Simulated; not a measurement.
# Phonons of CaIn

CaIn, cubic, space group Pm3̄m (No. 221); a = 3.792 Å. The plot shows phonons computed with PBEsol by density-functional perturbation theory on 4 × 4 × 4 wavevectors (a plane-wave cutoff of 420 eV and 12 × 12 × 12 k-points), at the computed lattice constants. The density of states beside it is slightly smoothed.

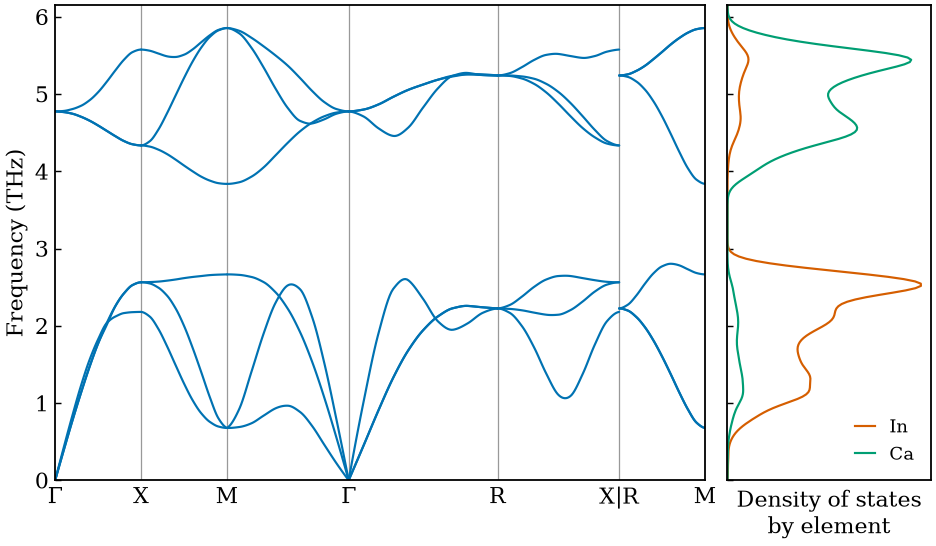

With two atoms in the primitive cell there are six branches, three of them acoustic. On the lines shown the spectrum ends at 5.85 THz, at M. Between 2.80 and 3.84 THz there are no modes; this gap parts the acoustic from the optical branches. In has most of the kinetic energy under the gap (about 90 %), Ca over it (about 90 %). Half of the modes lie below 2.82 THz. Next to Γ, towards X, the slopes of the three acoustic branches are 3.0, 3.0 and 3.2 km/s; these are the speeds of sound in that direction. The zero-point energy comes to 21.5 meV per atom.

Whether CaIn takes this structure at room conditions isn't tested here.

The run (DFPT phonons, PBEsol, CaIn, 2 atoms, k-mesh 12×12×12, cutoff 420 eV, q-mesh 4×4×4) took 5 min on 4 threads of Arm Neoverse V2, shared host.
